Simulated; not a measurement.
# ZrTaN: from a guess to a relaxed structure, part 2 of 3

Aim: relax a trial structure of ZrTaN and see where it ends.

DFT PBE, scalar-relativistic, plane waves, PAW.

**4. Rough relaxation on the coarse mesh**

Contents of input.yaml:

```yaml
crystal:
  lattice:
    - [3.03253981, 0.0, 0.0]
    - [0.0, 3.03253981, 0.0]
    - [0.0, 0.0, 4.25980726]
  atoms:
    - { symbol: Zr, position: [0.5, 0.5, 0.5] }
    - { symbol: Ta, position: [0.0, 0.0, 0.0] }
    - { symbol: "N", position: [0.5, 0.5, 0.0] }
basis:
  ecutwfc: 420
kpoints:
  mp_grid: { grid: [6, 6, 4] }
hamiltonian:
  xc: pbe
scf:
  occupations: { method: gaussian, width: 0.1 }
  lower_state_search: "off"
output:
  forces: true
  stress: true
  eigenvalues: true
relax:
  adjacent_minimum: "off"
  f_tol: 0.04
  max_steps: 70
  cell: { stress_tol: 0.4 }
```

Launch:

```console
$ dft run input.yaml --threads 1 --pin off --max-ram 2560MiB --backend cpu --events-out ev --progress --plain --runs-dir out
```

The program printed:

```text
Warning: RAYON_NUM_THREADS=1 ignored (pool sized by the plan → 1); use --threads N
Engine: dft, aarch64-unknown-linux-gnu
Pseudopotentials: kind: paw
Pseudopotential: Zr, paw, valence charge 12, recommended cutoff 420 eV (normal), Zr.paw
Pseudopotential: Ta, paw, valence charge 13, recommended cutoff 420 eV (normal), Ta.paw
Pseudopotential: N, paw, valence charge 5, recommended cutoff 420 eV (normal), N.paw
Functional definition: PBE
  parameter kappa = 0.804
  parameter beta = 0.06672455060314922
  exchange = pbe_x(kappa = kappa, mu = beta*pi^2/3)
  correlation = pbe_c(beta = beta)
Crystal: 3 atoms, lattice volume = 39.174 Å³
Basis set: ecut = 420 eV, 767 PW (Γ), exchange–correlation on 48×48×60 points (8 copies of the dense FFT grid, shifted against one another)
Bands: 19, of which v1, the nominal top of the filled ones, is band 15 counted from 1 (14 counted from 0)
Symmetry: 16 space group operations
Space group: P4/mmm (ITA 123), of the structure as read, at distance tolerance 3.4e-5 Å
k-points: 30 of 144
Non-local potential: Zr, projectors of the file, l = 0: 3, l = 1: 2, l = 2: 2, l = 3: 2
Non-local potential: Ta, projectors of the file, l = 0: 3, l = 1: 2, l = 2: 2, l = 3: 1
Non-local potential: N, projectors of the file, l = 0: 2, l = 1: 2, l = 2: 1
PAW form: soft (Blöchl's): semilocal exchange-correlation on the pseudo side does not see the compensation charge
PAW one-centre angular grid: Zr, 590 points (default); XC on 64 Gauss nodes
PAW one-centre angular grid: Ta, 590 points (default); XC on 64 Gauss nodes
PAW one-centre angular grid: N, 110 points (default); XC on 64 Gauss nodes
Initial density: superposition of atomic densities (neutral atoms: chi_scale 0, normalization atom), corrected by the library's trained network
Initial wavefunctions: pseudopotential atomic-orbital guess
Functional: x = pbe(κ = 0.804, μ = 0.2195149727645171), c = pbe(β = 0.06672455060314922)
SCF iter   1: F=—  HF=-14502.219033 eV  |F-HF|=—  |Δ(HF+E_count)|=         —  Δρ=1.13e-2  dr2=3.64e-2  ethr=1.77e-3  ⟨swp⟩=5.1  Hψ=2612  notcnv=0
preconditioner: auto → Kerker (q_TF=auto, 2.610 Å⁻¹)  [metal: Δε(μ)=0.072 eV  Ē_g=8.123 eV  σ=0.100 eV  W_gap=0.36  n_scr=14 (ndim 8)  ℏωp=22.2 eV  f_vac=0.000  D(μ)=1.69/eV (n_scr^D=14)]
SCF iter   2: F=—  HF=-14502.214972 eV  |F-HF|=—  |Δ(HF+E_count)|=   4.06e-3  Δρ=6.59e-3  dr2=1.14e-2  ethr=1.21e-4  ⟨swp⟩=1.0  Hψ=810  notcnv=0
SCF iter   3: F=—  HF=-14502.213688 eV  |F-HF|=—  |Δ(HF+E_count)|=   1.28e-3  Δρ=2.05e-3  dr2=2.02e-3  ethr=3.81e-5  ⟨swp⟩=1.8  Hψ=605  notcnv=0
SCF iter   4: F=—  HF=-14502.213310 eV  |F-HF|=—  |Δ(HF+E_count)|=   3.77e-4  Δρ=4.72e-4  dr2=6.23e-5  ethr=6.75e-6  ⟨swp⟩=2.0  Hψ=758  notcnv=0
SCF iter   5: F=—  HF=-14502.213361 eV  |F-HF|=—  |Δ(HF+E_count)|=   5.01e-5  Δρ=1.17e-4  dr2=7.74e-6  ethr=2.08e-7  ⟨swp⟩=2.0  Hψ=745  notcnv=0
SCF iter   6: F=—  HF=-14502.213359 eV  |F-HF|=—  |Δ(HF+E_count)|=   1.15e-6  Δρ=2.81e-5  dr2=2.35e-7  ethr=2.58e-8  ⟨swp⟩=2.0  Hψ=682  notcnv=0
SCF iter   7: F=-14502.213359 eV  HF=-14502.213359 eV  |F-HF|=1.19e-9  |Δ(HF+E_count)|=   3.00e-9  Δρ=5.34e-6  dr2=6.72e-9  ethr=3.33e-10  ⟨swp⟩=4.3  Hψ=1952  notcnv=0
SCF 1 converged in 7 iterations: F = -14502.213359 eV  dr2 = 6.72e-9
relax step   1: F+E_penalty+E_count = -14502.21335947 eV  Δ(F+E_penalty+E_count) = +0.000e0 eV  max|allowed force component| = 7.126e-29 eV/Å  Δτ_max = 0.0000 Å  P = +32.121 GPa  Ω = 39.174 Å³  (7 SCF iters, dr2 threshold 1.00e-7 eV, accepted)
Crystal: 3 atoms, lattice volume = 42.522 Å³
Basis set: ecut = 420 eV, 831 PW (Γ), exchange–correlation on 48×48×60 points (8 copies of the dense FFT grid, shifted against one another)
Initial density: handed on by an earlier stage of this run
Initial wavefunctions: those handed on with the density
iter 1 solved again at ethr=2.22e-4 eV; its pass at ethr=3.10e-3 eV (dr2=6.65e-2 eV) is discarded
SCF iter   1: F=—  HF=-14502.757403 eV  |F-HF|=—  |Δ(HF+E_count)|=         —  Δρ=1.22e-2  dr2=6.84e-2  ethr=2.22e-4  ⟨swp⟩=1.0  Hψ=3589  notcnv=0
preconditioner: auto → Kerker (q_TF=auto, 2.574 Å⁻¹)  [metal: Δε(μ)=0.064 eV  Ē_g=7.628 eV  σ=0.100 eV  W_gap=0.35  n_scr=14 (ndim 8)  ℏωp=21.3 eV  f_vac=0.000  D(μ)=1.69/eV (n_scr^D=14)]
SCF iter   2: F=—  HF=-14502.742365 eV  |F-HF|=—  |Δ(HF+E_count)|=   1.50e-2  Δρ=3.47e-3  dr2=4.65e-3  ethr=2.22e-4  ⟨swp⟩=2.0  Hψ=832  notcnv=0
SCF iter   3: F=—  HF=-14502.741501 eV  |F-HF|=—  |Δ(HF+E_count)|=   8.64e-4  Δρ=1.82e-3  dr2=1.07e-3  ethr=1.55e-5  ⟨swp⟩=1.2  Hψ=583  notcnv=0
SCF iter   4: F=—  HF=-14502.741210 eV  |F-HF|=—  |Δ(HF+E_count)|=   2.90e-4  Δρ=2.96e-4  dr2=4.43e-5  ethr=3.57e-6  ⟨swp⟩=2.2  Hψ=839  notcnv=0
SCF iter   5: F=—  HF=-14502.741310 eV  |F-HF|=—  |Δ(HF+E_count)|=   9.94e-5  Δρ=1.03e-4  dr2=2.37e-6  ethr=1.48e-7  ⟨swp⟩=2.2  Hψ=739  notcnv=0
SCF iter   6: F=-14502.741310 eV  HF=-14502.741310 eV  |F-HF|=1.46e-9  |Δ(HF+E_count)|=   4.03e-7  Δρ=1.22e-5  dr2=4.16e-8  ethr=1.00e-9  ⟨swp⟩=5.5  Hψ=2539  notcnv=0
SCF 2 converged in 6 iterations: F = -14502.741310 eV  dr2 = 4.16e-8
relax step   2: F+E_penalty+E_count = -14502.74131009 eV  Δ(F+E_penalty+E_count) = -5.280e-1 eV  max|allowed force component| = 2.235e-30 eV/Å  Δτ_max = 0.0000 Å  P = +7.322 GPa  Ω = 42.522 Å³  energy of the carried Pulay correction = -5.601e-3 eV  (6 SCF iters, dr2 threshold 3.00e-7 eV, accepted)
Crystal: 3 atoms, lattice volume = 43.760 Å³
Basis set: ecut = 420 eV, 855 PW (Γ), exchange–correlation on 48×48×60 points (8 copies of the dense FFT grid, shifted against one another)
iter 1 solved again at ethr=3.76e-5 eV; its pass at ethr=3.10e-3 eV (dr2=1.13e-2 eV) is discarded
SCF iter   1: F=—  HF=-14502.843454 eV  |F-HF|=—  |Δ(HF+E_count)|=         —  Δρ=5.21e-3  dr2=1.14e-2  ethr=3.76e-5  ⟨swp⟩=1.0  Hψ=3705  notcnv=0
preconditioner: auto → Kerker (q_TF=auto, 2.562 Å⁻¹)  [metal: Δε(μ)=0.047 eV  Ē_g=7.562 eV  σ=0.100 eV  W_gap=0.26  n_scr=14 (ndim 8)  ℏωp=21.0 eV  f_vac=0.000  D(μ)=1.54/eV (n_scr^D=14)]
SCF iter   2: F=—  HF=-14502.840798 eV  |F-HF|=—  |Δ(HF+E_count)|=   2.66e-3  Δρ=2.28e-3  dr2=1.76e-3  ethr=3.76e-5  ⟨swp⟩=2.0  Hψ=716  notcnv=0
SCF iter   3: F=—  HF=-14502.840253 eV  |F-HF|=—  |Δ(HF+E_count)|=   5.46e-4  Δρ=9.80e-4  dr2=4.13e-4  ethr=5.86e-6  ⟨swp⟩=1.2  Hψ=576  notcnv=0
SCF iter   4: F=—  HF=-14502.840105 eV  |F-HF|=—  |Δ(HF+E_count)|=   1.48e-4  Δρ=1.87e-4  dr2=1.01e-5  ethr=1.38e-6  ⟨swp⟩=2.2  Hψ=799  notcnv=0
SCF iter   5: F=—  HF=-14502.840185 eV  |F-HF|=—  |Δ(HF+E_count)|=   7.99e-5  Δρ=6.21e-5  dr2=2.02e-6  ethr=3.38e-8  ⟨swp⟩=2.0  Hψ=846  notcnv=0
SCF iter   6: F=-14502.840185 eV  HF=-14502.840185 eV  |F-HF|=1.64e-8  |Δ(HF+E_count)|=   1.50e-7  Δρ=9.76e-6  dr2=4.10e-8  ethr=1.00e-9  ⟨swp⟩=3.3  Hψ=2210  notcnv=0
the search or the solves at the SCF's close seem to have found levels that the self-consistency loop had missed (the run counts 1). By its estimate they hold under 1e-12 electrons; where the run keeps them, the occupations were computed again with them
SCF 3 converged in 6 iterations: F = -14502.840185 eV  dr2 = 4.10e-8
relax step   3: F+E_penalty+E_count = -14502.84018472 eV  Δ(F+E_penalty+E_count) = -9.887e-2 eV  max|allowed force component| = 3.681e-30 eV/Å  Δτ_max = 0.0000 Å  P = +0.458 GPa  Ω = 43.760 Å³  energy of the carried Pulay correction = -7.532e-3 eV  (6 SCF iters, dr2 threshold 3.00e-7 eV, accepted)
Crystal: 3 atoms, lattice volume = 43.942 Å³
iter 1 solved again at ethr=1.88e-5 eV; its pass at ethr=3.10e-3 eV (dr2=5.65e-3 eV) is discarded
SCF iter   1: F=—  HF=-14502.864842 eV  |F-HF|=—  |Δ(HF+E_count)|=         —  Δρ=4.03e-3  dr2=5.70e-3  ethr=1.88e-5  ⟨swp⟩=1.1  Hψ=3710  notcnv=0
preconditioner: auto → Kerker (q_TF=auto, 2.560 Å⁻¹)  [metal: Δε(μ)=0.086 eV  Ē_g=7.610 eV  σ=0.100 eV  W_gap=0.41  n_scr=14 (ndim 8)  ℏωp=21.0 eV  f_vac=0.000  D(μ)=1.93/eV (n_scr^D=16)]
SCF iter   2: F=—  HF=-14502.863537 eV  |F-HF|=—  |Δ(HF+E_count)|=   1.30e-3  Δρ=2.24e-3  dr2=1.77e-3  ethr=1.88e-5  ⟨swp⟩=1.0  Hψ=570  notcnv=0
SCF iter   3: F=—  HF=-14502.862885 eV  |F-HF|=—  |Δ(HF+E_count)|=   6.52e-4  Δρ=6.19e-4  dr2=3.01e-4  ethr=5.90e-6  ⟨swp⟩=2.5  Hψ=887  notcnv=0
SCF iter   4: F=—  HF=-14502.862833 eV  |F-HF|=—  |Δ(HF+E_count)|=   5.17e-5  Δρ=2.10e-4  dr2=1.34e-5  ethr=1.00e-6  ⟨swp⟩=2.0  Hψ=722  notcnv=0
SCF iter   5: F=—  HF=-14502.862877 eV  |F-HF|=—  |Δ(HF+E_count)|=   4.33e-5  Δρ=4.90e-5  dr2=1.16e-6  ethr=4.46e-8  ⟨swp⟩=2.0  Hψ=821  notcnv=0
SCF iter   6: F=-14502.862876 eV  HF=-14502.862876 eV  |F-HF|=2.48e-8  |Δ(HF+E_count)|=   1.76e-7  Δρ=1.35e-5  dr2=7.01e-8  ethr=1.00e-9  ⟨swp⟩=5.6  Hψ=2415  notcnv=0
SCF 4 converged in 6 iterations: F = -14502.862876 eV  dr2 = 7.01e-8
relax step   4: F+E_penalty+E_count = -14502.86287634 eV  Δ(F+E_penalty+E_count) = -2.269e-2 eV  max|allowed force component| = 2.958e-30 eV/Å  Δτ_max = 0.0000 Å  P = +0.106 GPa  Ω = 43.942 Å³  energy of the carried Pulay correction = -7.779e-3 eV  (6 SCF iters, dr2 threshold 3.00e-7 eV, accepted)
Basis set: ecut = 420 eV, 855 PW (Γ), exchange–correlation on 48×48×64 points (8 copies of the dense FFT grid, shifted against one another)
Initial wavefunctions: pseudopotential atomic-orbital guess (no wavefunctions were taken with the density)
iter 1 solved again at ethr=2.16e-7 eV; its pass at ethr=3.10e-3 eV (dr2=6.48e-5 eV) is discarded
SCF iter   1: F=—  HF=-14502.879001 eV  |F-HF|=—  |Δ(HF+E_count)|=         —  Δρ=8.73e-4  dr2=5.78e-5  ethr=2.16e-7  ⟨swp⟩=3.0  Hψ=3843  notcnv=0
preconditioner: auto → Kerker (q_TF=auto, 2.560 Å⁻¹)  [metal: Δε(μ)=0.085 eV  Ē_g=7.622 eV  σ=0.100 eV  W_gap=0.42  n_scr=14 (ndim 8)  ℏωp=21.0 eV  f_vac=0.000  D(μ)=1.94/eV (n_scr^D=16)]
SCF iter   2: F=—  HF=-14502.879052 eV  |F-HF|=—  |Δ(HF+E_count)|=   5.10e-5  Δρ=4.33e-4  dr2=1.21e-5  ethr=1.93e-7  ⟨swp⟩=2.0  Hψ=745  notcnv=0
SCF iter   3: F=—  HF=-14502.879090 eV  |F-HF|=—  |Δ(HF+E_count)|=   3.83e-5  Δρ=1.98e-4  dr2=2.10e-6  ethr=4.04e-8  ⟨swp⟩=2.0  Hψ=603  notcnv=0
SCF iter   4: F=—  HF=-14502.879107 eV  |F-HF|=—  |Δ(HF+E_count)|=   1.69e-5  Δρ=7.38e-6  dr2=2.02e-8  ethr=7.02e-9  ⟨swp⟩=2.0  Hψ=762  notcnv=0
SCF iter   5: F=—  HF=-14502.879107 eV  |F-HF|=—  |Δ(HF+E_count)|=   5.88e-9  Δρ=2.54e-6  dr2=2.49e-9  ethr=6.40e-12  ⟨swp⟩=4.4  Hψ=2039  notcnv=0
SCF iter   6: F=-14502.879107 eV  HF=-14502.879107 eV  |F-HF|=1.06e-10  |Δ(HF+E_count)|=  2.33e-10  Δρ=5.81e-7  dr2=2.35e-10  ethr=6.40e-12  ⟨swp⟩=4.0  Hψ=1754  notcnv=0
SCF 5 converged in 6 iterations: F = -14502.879107 eV  dr2 = 2.35e-10
relax step   5: F+E_penalty+E_count = -14502.87910693 eV  Δ(F+E_penalty+E_count) = -1.623e-2 eV  max|allowed force component| = 3.024e-30 eV/Å  Δτ_max = 0.0000 Å  P = +0.548 GPa  Ω = 43.942 Å³  stress off target by 1.01e0 GPa  SCF on the basis re-selected at this cell (its energy is not comparable with the rows above)  (6 SCF iters)
basis re-selected at this cell: Δ(F+E_penalty+E_count) = -1.623e-2 eV, ΔP = +0.442 GPa vs the last step (what re-selecting the basis moved, of the pressure what is left beyond the Pulay correction that the steps carried, after the strain that the cell walked since its last selection, with what the two solves' SCF thresholds leave and, on support functions, any second-order correction that the steps lacked; it is no measure of the basis error at this ecutwfc). The dense FFT grid was sized anew with the basis: this SCF ran on 24×24×32 points, the steps before it on 24×24×30, so part of this shift can come from that change (see relax.cell in the input reference). This SCF's stress stands 1.01e0 GPa from its target on what of the cell is left free (relax.cell.stress_tol is 4.00e-1 GPa) and its largest allowed force component is 3.02e-30 eV/Å (relax.f_tol is 4.00e-2 eV/Å): not within both, so this SCF does not close the relaxation
Crystal: 3 atoms, lattice volume = 44.067 Å³
iter 1 solved again at ethr=2.94e-7 eV; its pass at ethr=3.10e-3 eV (dr2=8.82e-5 eV) is discarded
SCF iter   1: F=—  HF=-14502.879454 eV  |F-HF|=—  |Δ(HF+E_count)|=         —  Δρ=4.19e-4  dr2=8.08e-5  ethr=2.94e-7  ⟨swp⟩=2.1  Hψ=3279  notcnv=0
preconditioner: auto → Kerker (q_TF=auto, 2.559 Å⁻¹)  [metal: Δε(μ)=0.068 eV  Ē_g=7.608 eV  σ=0.100 eV  W_gap=0.34  n_scr=14 (ndim 8)  ℏωp=20.9 eV  f_vac=0.000  D(μ)=2.09/eV (n_scr^D=20)]
SCF iter   2: F=—  HF=-14502.879342 eV  |F-HF|=—  |Δ(HF+E_count)|=   1.12e-4  Δρ=1.77e-4  dr2=1.05e-5  ethr=2.69e-7  ⟨swp⟩=2.0  Hψ=736  notcnv=0
SCF iter   3: F=—  HF=-14502.879339 eV  |F-HF|=—  |Δ(HF+E_count)|=   2.86e-6  Δρ=8.39e-5  dr2=3.24e-6  ethr=3.51e-8  ⟨swp⟩=1.1  Hψ=574  notcnv=0
SCF iter   4: F=-14502.879338 eV  HF=-14502.879338 eV  |F-HF|=5.90e-8  |Δ(HF+E_count)|=   1.08e-6  Δρ=1.74e-5  dr2=1.27e-7  ethr=1.00e-9  ⟨swp⟩=3.1  Hψ=2282  notcnv=0
SCF 6 converged in 4 iterations: F = -14502.879338 eV  dr2 = 1.27e-7
relax step   6: F+E_penalty+E_count = -14502.87933812 eV  Δ(F+E_penalty+E_count) = -2.312e-4 eV  max|allowed force component| = 1.131e-29 eV/Å  Δτ_max = 0.0000 Å  P = +0.008 GPa  Ω = 44.067 Å³  energy of the carried Pulay correction = -1.825e-4 eV  (4 SCF iters, dr2 threshold 3.00e-7 eV, accepted)
iter 1 solved again at ethr=7.71e-8 eV; its pass at ethr=3.10e-3 eV (dr2=2.31e-5 eV) is discarded
SCF iter   1: F=—  HF=-14502.879632 eV  |F-HF|=—  |Δ(HF+E_count)|=         —  Δρ=4.79e-5  dr2=2.09e-7  ethr=7.71e-8  ⟨swp⟩=3.4  Hψ=4066  notcnv=0
preconditioner: auto → Kerker (q_TF=auto, 2.559 Å⁻¹)  [metal: Δε(μ)=0.069 eV  Ē_g=7.611 eV  σ=0.100 eV  W_gap=0.35  n_scr=14 (ndim 8)  ℏωp=20.9 eV  f_vac=0.000  D(μ)=2.09/eV (n_scr^D=20)]
SCF iter   2: F=—  HF=-14502.879539 eV  |F-HF|=—  |Δ(HF+E_count)|=   9.36e-5  Δρ=2.34e-5  dr2=7.49e-8  ethr=6.98e-10  ⟨swp⟩=2.0  Hψ=990  notcnv=0
SCF iter   3: F=—  HF=-14502.879539 eV  |F-HF|=—  |Δ(HF+E_count)|=   4.14e-7  Δρ=1.04e-5  dr2=1.96e-8  ethr=2.50e-10  ⟨swp⟩=1.2  Hψ=575  notcnv=0
SCF iter   4: F=-14502.879539 eV  HF=-14502.879539 eV  |F-HF|=9.51e-10  |Δ(HF+E_count)|=   7.41e-8  Δρ=1.97e-6  dr2=1.44e-9  ethr=6.40e-12  ⟨swp⟩=3.0  Hψ=2287  notcnv=0
SCF 7 converged in 4 iterations: F = -14502.879539 eV  dr2 = 1.44e-9
relax step   7: F+E_penalty+E_count = -14502.87953928 eV  Δ(F+E_penalty+E_count) = -2.012e-4 eV  max|allowed force component| = 1.788e-29 eV/Å  Δτ_max = 0.0000 Å  P = +0.011 GPa  Ω = 44.067 Å³  stress off target by 1.37e-1 GPa  SCF on the basis re-selected at this cell (its energy is not comparable with the rows above)  (4 SCF iters)
basis re-selected at this cell: Δ(F+E_penalty+E_count) = -2.012e-4 eV, ΔP = +0.003 GPa vs the last step (what re-selecting the basis moved, of the pressure what is left beyond the Pulay correction that the steps carried, after the strain that the cell walked since its last selection, with what the two solves' SCF thresholds leave and, on support functions, any second-order correction that the steps lacked; it is no measure of the basis error at this ecutwfc). This SCF's stress stands 1.37e-1 GPa from its target on what of the cell is left free (relax.cell.stress_tol is 4.00e-1 GPa) and its largest allowed force component is 1.79e-29 eV/Å (relax.f_tol is 4.00e-2 eV/Å): within both
SCF converged after 4 iterations
Free energy (F): -14502.879539 eV
Harris-Foulkes:  -14502.879539 eV  (|F-HF|=9.51e-10)
Internal energy: -14502.869114 eV  (E = F + TS)
E sigma→0 (E₀):  -14502.874327 eV
Entropy (-TS):   -0.010425 eV (-3.475 meV/atom)
Fermi energy:    17.196797 eV
--- Per-component energies (eV) ---
  E_band       = -161.439085
  E_kinetic    = 832.441910
  E_local      = -1335.666567  (includes V_loc(G=0)·N_el)
  E_nonlocal   = 139.165276
  E_hartree    = 444.249970
  E_xc         = -441.730208
  E_vxc        = -473.495661  (∫ρ·V_xc dr)
  E_paw        = -11477.808974  (= ΣΔE_a)
  E_vpaw       = -212.384455  (= ΣTr[D̂ρ^β])
  E_aug_tail   = 0.000288  (compensation charges beyond the density's cutoff)
  E_ewald      = -2663.520809
  E_smearing   = -0.010425  (= −TS)
  E_closure    = 0.000000  (closes the sum)
  Σ components = -14502.879539   (vs F -14502.879539, Δ=0.00e0)
--- Forces (eV/Å), atoms counted from 1 ---
  atom   1  Zr     0.00000000     0.00000000     0.00000000
  atom   2  Ta    -0.00000000     0.00000000     0.00000000
  atom   3  N     -0.00000000     0.00000000     0.00000000
  max |Σ_I F_I| component: 3.16e-29 eV/Å
--- Stress (GPa, compression-positive) ---
       -0.051377      -0.000000       0.000000
       -0.000000      -0.051377       0.000000
        0.000000       0.000000       0.137211
  P = ⅓ Tr σ = 0.0115 GPa (0.115 kbar)
--- Band table (eV; the first three rows and the last of 30) ---
  k-point 0: bands = ["-51.2206", "-31.2621", "-17.6848", "-17.6848", "-17.5677", "-9.4736", "-8.9073", "-8.9073", "0.2817", "12.3312", "12.9925", "13.6787", "14.2120", "14.2120", "16.9926", "17.5847", "17.5847", "18.9886", "19.2999"]
  k-point 1: bands = ["-51.2206", "-31.2624", "-17.6844", "-17.6844", "-17.5617", "-9.5284", "-8.9087", "-8.9087", "0.5342", "11.6667", "13.2903", "13.8640", "14.0717", "14.0717", "16.5843", "17.8503", "18.0953", "18.0953", "19.3574"]
  k-point 2: bands = ["-51.2206", "-31.2627", "-17.6841", "-17.6841", "-17.5556", "-9.5821", "-8.9102", "-8.9102", "0.8032", "10.9225", "13.9501", "13.9501", "14.1054", "14.1482", "16.1395", "16.3209", "18.7577", "18.7577", "19.4187"]
  k-point 29: bands = ["-51.1744", "-31.1024", "-18.1029", "-18.1029", "-17.4610", "-9.5821", "-9.5821", "-9.3735", "1.4057", "12.1685", "12.1811", "12.1811", "15.0270", "15.6052", "15.6052", "18.1194", "18.6731", "18.6731", "22.0708"]
--- Relaxed structure (5 steps of the walk, 5 accepted, 2 SCFs on fresh bases) ---
  F+E_penalty+E_count = -14502.87953928 eV   max|allowed force component| = 1.788e-29 eV/Å   (the final SCF, on the basis selected at the relaxed cell)
  cell:  # Å, volume = 44.0667 Å³
    - [3.0622987778233353, -2.1495919108140533e-34, 7.254866908512155e-34]
    - [-2.1495919108140533e-34, 3.0622987778233353, -2.7407296862879183e-33]
    - [5.20870142738082e-34, -3.849901715007262e-33, 4.69911093553961]
  atoms:
    - { symbol: Zr, position: [0.49999999999999994, 0.49999999999999994, 0.5] }
    - { symbol: Ta, position: [1.483836208879883e-35, -9.12608367882877e-34, -1.704856672778243e-34] }
    - { symbol: N, position: [0.49999999999999994, 0.49999999999999994, 8.100423970106565e-35] }
```

Run time: 13 s. Hardware: 1 thread of Arm Neoverse V1, shared host; peak memory 0.34 GiB.

Step by step:

| step | E - E(step 1) (eV/cell) | largest force component (eV/Å) | pressure (GPa) | volume (Å³) |
| --- | --- | --- | --- | --- |
| 1 | 0.0000 | 0.0000 | 32.12 | 39.17 |
| 2 | -0.5280 | 0.0000 | 7.32 | 42.52 |
| 3 | -0.6268 | 0.0000 | 0.46 | 43.76 |
| 4 | -0.6495 | 0.0000 | 0.11 | 43.94 |
| 5 | -0.6657 | 0.0000 | 0.55 | 43.94 |
| 6 | -0.6660 | 0.0000 | 0.01 | 44.07 |
| 7 | -0.6662 | 0.0000 | 0.01 | 44.07 |

Step 1 is the start. Steps 5, 7 each repeat the geometry before them on a plane-wave basis chosen anew, so the energy can jump there without any move.

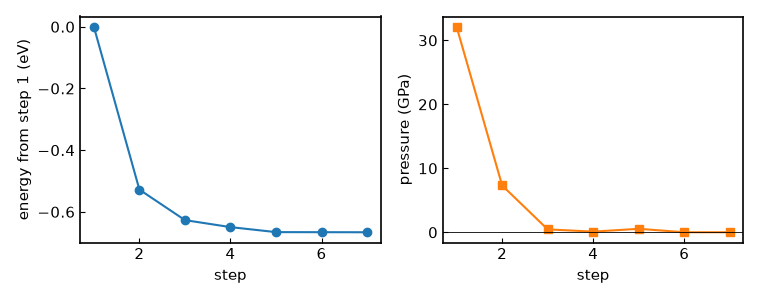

Energy and pressure along the relaxation.

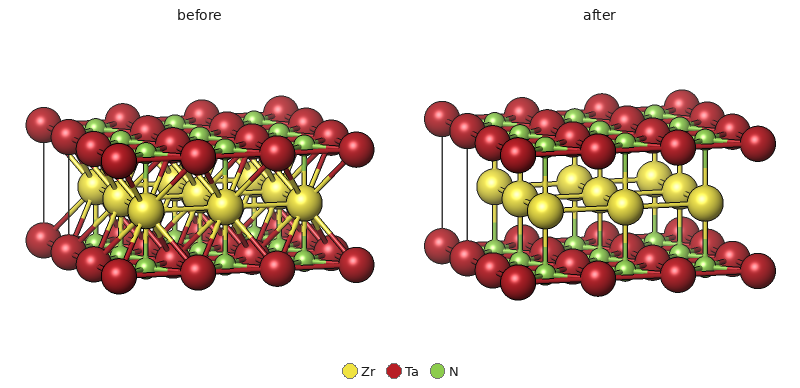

Before and after, at one scale.

|  | before | after | change |
| --- | --- | --- | --- |
| a (Å) | 3.033 | 3.062 | +1.0 % |
| b (Å) | 3.033 | 3.062 | +1.0 % |
| c (Å) | 4.260 | 4.699 | +10.3 % |
| volume (Å³/atom) | 13.06 | 14.69 | +12.5 % |
| shortest distance (Å) | 2.130 | 2.165 | +1.7 % |
| space group (0.01 Å) | P4/mmm | P4/mmm | same |

The run keeps the 16 symmetry operations of the start, so it could not have lowered the symmetry.

(Part 2 of 3 ends here.)
